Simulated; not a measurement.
**Single-point calculation, with input and output: HCl**

System: HCl.
Method: RKS BHLYP-D4/def2-TZVPP.

The geometry comes from this level: PBE0-D4/def2-TZVP.

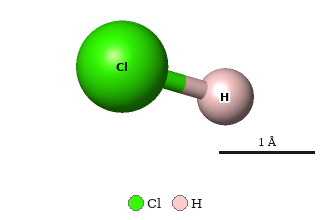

*The structure (ball-and-stick view, seen at a tilt).*

**Input file**
```yaml
crystal:
  periodic: [false, false, false]
  atoms:
    - {symbol: Cl, position_ang: [-1.114651, 0.228316, 2.336209]}
    - {symbol: H, position_ang: [-1.663107, 0.332970, 3.486750]}
basis:
  gaussian: {orbitals: def2-TZVPP}
hamiltonian: {xc: {name: BHLYP}, dispersion: d4}
```

Machine: 8 threads of Arm Neoverse V2, 23 GiB of memory available, shared host.

Command:
```bash
dft run in.yaml --threads 8 --pin off --events-out ev --progress --plain --max-ram 19148MiB
```

**The program's output**
```
Functional definition: BHLYP
  name "BHLYP"
  cite "Becke, J. Chem. Phys. 98, 1372 (1993) doi:10.1063/1.464304"
  cite "Becke, Phys. Rev. A 38, 3098 (1988) doi:10.1103/PhysRevA.38.3098"
  cite "Lee, Yang & Parr, Phys. Rev. B 37, 785 (1988) doi:10.1103/PhysRevB.37.785"
  parameter a = 0.5
  exchange = (1 - a)*b88_x + a*exact_x
  correlation = lyp_c
403 factors; their error is unknown
mean field evaluation 1: about -12539.1503 eV, gradient 9.4e0 eV
mean field evaluation 2: about -12539.3100 eV, gradient 6.9e0 eV
mean field evaluation 4: about -12539.3963 eV, gradient 1.6e-1 eV
mean field evaluation 8: about -12539.4712 eV, gradient 1.1e-3 eV
mean field -12539.47115142 eV, -460.8170652557 hartree, gradient 2.7e-5 eV, S^2 0.000000; 0 other end points of the search recorded, 0 dependent functions left out
reference -12539.47125491 eV, -460.8170690592 hartree; 9, 9 occupied and 47, 47 virtual orbitals, 403 factors
Total energy: -12539.47730133 eV, -460.8172912608 hartree
```

**Summary**

| quantity | value |
| --- | --- |
| outcome | converged |
| total energy | −12539.4773 eV |
| mean-field energy | −12539.4713 eV |
| dispersion energy | −0.0060 eV |
| SCF solution under orbital rotations | stable |
| peak memory | 0.54 GiB |

The BHLYP-D4/def2-TZVPP run behind this (2 atoms in its input) took 0.15 s on 8 threads of Arm Neoverse V2. The machine was shared, so the time is rough. The program was a development build.
